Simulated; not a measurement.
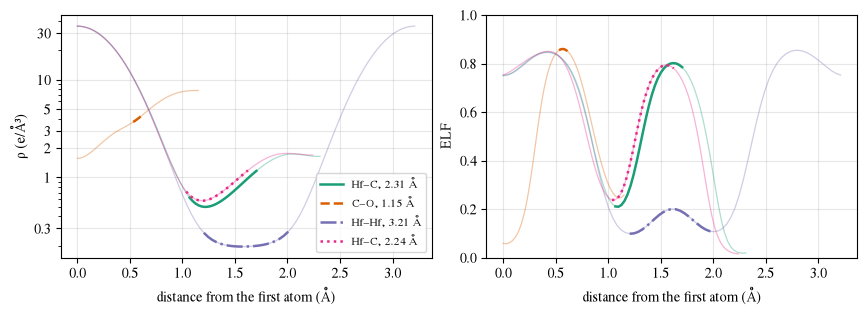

Figure 1: Hf₁₂C₁₃O (slab). Valence charge density (pseudo) and electron localisation function along straight lines between neighbouring atoms. Thin, pale parts lie inside the atomic spheres.

Not relaxed (largest force 1.6 eV/Å).

Computed with DFT PBE+D3(BJ), scalar-relativistic, plane waves, PAW.

In a PAW calculation such maps are meaningful between the atoms, not at the nuclei.

```cif
data_structure
_symmetry_space_group_name_H-M 'P 1'
_symmetry_Int_Tables_number 1
_cell_length_a 6.5337
_cell_length_b 6.5337
_cell_length_c 23.3279
_cell_angle_alpha 90.000
_cell_angle_beta 90.000
_cell_angle_gamma 90.000
_cell_volume 995.86
loop_
_atom_site_label
_atom_site_type_symbol
_atom_site_fract_x
_atom_site_fract_y
_atom_site_fract_z
_atom_site_occupancy
Hf1 Hf 0.00000 0.00000 0.17147 1
Hf2 Hf 0.00000 0.50000 0.17147 1
Hf3 Hf 0.50000 0.00000 0.17147 1
Hf4 Hf 0.50000 0.50000 0.17147 1
C1 C 0.25000 0.25000 0.17147 1
C2 C 0.25000 0.75000 0.17147 1
C3 C 0.75000 0.25000 0.17147 1
C4 C 0.75000 0.75000 0.17147 1
Hf5 Hf 0.25000 0.25000 0.26842 1
Hf6 Hf 0.25000 0.75000 0.26842 1
Hf7 Hf 0.75000 0.25000 0.26842 1
Hf8 Hf 0.75000 0.75000 0.26842 1
C5 C 0.00000 0.00000 0.26803 1
C6 C 0.00000 0.50000 0.26803 1
C7 C 0.50000 0.00000 0.26803 1
C8 C 0.50000 0.50000 0.26803 1
Hf9 Hf 0.00000 0.00000 0.36401 1
Hf10 Hf 0.00000 0.50000 0.36401 1
Hf11 Hf 0.50000 0.00000 0.36401 1
Hf12 Hf 0.50000 0.50000 0.36401 1
C9 C 0.25000 0.25000 0.36771 1
C10 C 0.25000 0.75000 0.36771 1
C11 C 0.75000 0.25000 0.36771 1
C12 C 0.75000 0.75000 0.36771 1
O1 O 0.33333 0.41667 0.52203 1
C13 C 0.33333 0.41667 0.57133 1
```

**What can be read from the curves?**

Hf–C (2.31 Å): the density is about 0.52 e/Å³ at the midpoint; the ELF peaks at about 0.80 in the valence shell of C, 0.7 Å from its nucleus, and is about 0.25 at the midpoint (no localised pair shows between them).
C–O (1.15 Å): ρ is about 4 e/Å³ halfway; the ELF peaks at about 0.85 between the atoms.
Hf–Hf (3.21 Å): the density is about 0.2 e/Å³ at the midpoint; the ELF is about 0.20 at the midpoint (no shared electron pair shows on this line).
Hf–C (2.24 Å): ρ is about 0.6 e/Å³ halfway; the ELF peaks at about 0.80 in the valence shell of C, 0.7 Å from its nucleus, and is about 0.25 at the midpoint (no localised pair shows between them).

Run time: the PBE+D3(BJ) single point behind this (26 atoms in its input) took 2.7 min of wall time on 4 threads of Intel Xeon at 2.5 GHz (Skylake/Cascade Lake), with a peak memory of 4.6 GiB. Launch command: `dft run input.yaml --threads 4 --pin off --max-ram 12288MiB --backend cpu --events-out ev --progress --plain --runs-dir out`. The host was shared with other jobs. The program was a development build.
